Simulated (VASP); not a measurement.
# Counting the atoms in a cell of AlNi₃

AlNi₃ in the cubic space group Pm3̄m, with a = 3.527 Å. The picture shows the structure after relaxing cell and atoms with r²SCAN in VASP.

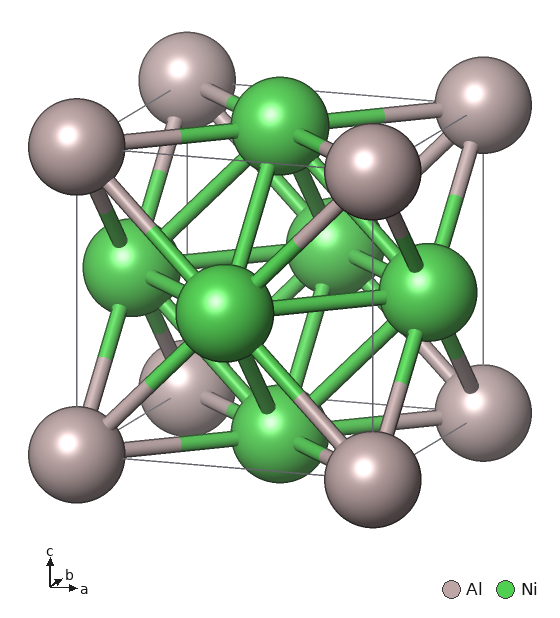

The picture shows more atoms than one cell owns: a corner is shared by eight cells, an edge by four and a face by two. That gives:

| element | place | drawn | share of each | atoms |
| --- | --- | --- | --- | --- |
| Al | at a corner | 8 | 1/8 | 1 |
| Ni | on a face | 6 | 1/2 | 3 |

So the cell holds 1 Al and 3 Ni, which is one formula unit of AlNi₃.

Its volume is 43.86 Å³ and the atoms in it weigh 203.06 u, so the density is 203.06 × 1.6605 / 43.86 = 7.69 g/cm³.

Run time: 43 s on 8 MPI ranks of Intel Xeon Platinum 8488C (Sapphire Rapids), shared host (VASP, cell relaxation, r2SCAN, spin-polarised, AlNi3, 4 atoms, k-mesh 10×10×10, cutoff 450 eV).
